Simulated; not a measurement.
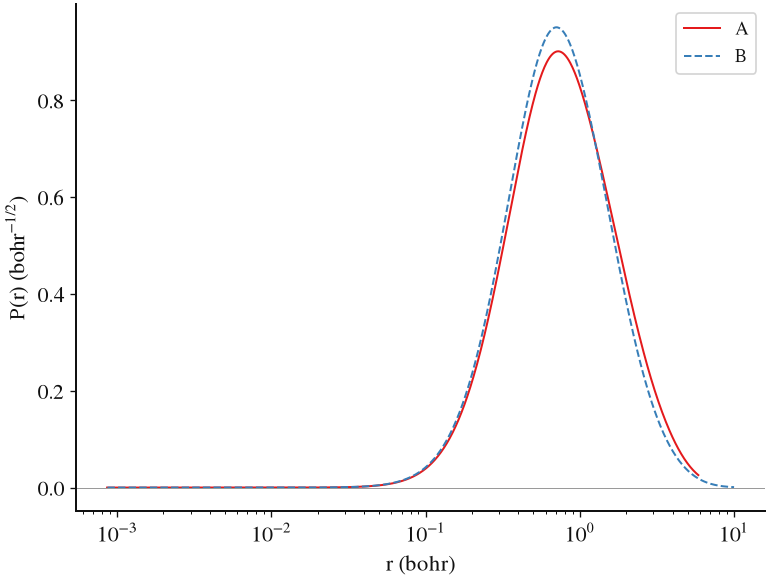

Two charge states of cerium were computed: Ce²⁺ in [Xe] 4f2 (4f5/2: 2); Ce⁺ in [Xe] 4f1 5d2 (4f5/2: 1, 5d3/2: 2). All numbers are computed, not measured: Dirac Kohn-Sham, PBE, spin-unpolarised, spherical densities, finite nucleus (the in-house radial solver).

The plot shows P(r) = r R(r) of the 4f5/2 orbital in both runs (large components where relativistic).

**Assign A and B.**

A is Ce²⁺ in [Xe] 4f2 (4f5/2: 2) (⟨r⟩ = 1.22 bohr, eigenvalue −13.0 eV); B is Ce⁺ in [Xe] 4f1 5d2 (4f5/2: 1, 5d3/2: 2) (⟨r⟩ = 1.11 bohr, eigenvalue −9.26 eV).

Cost: of two timed runs behind this, the shorter needed 0.19 s of wall time and the longer 0.2 s, on one thread (processor not recorded).
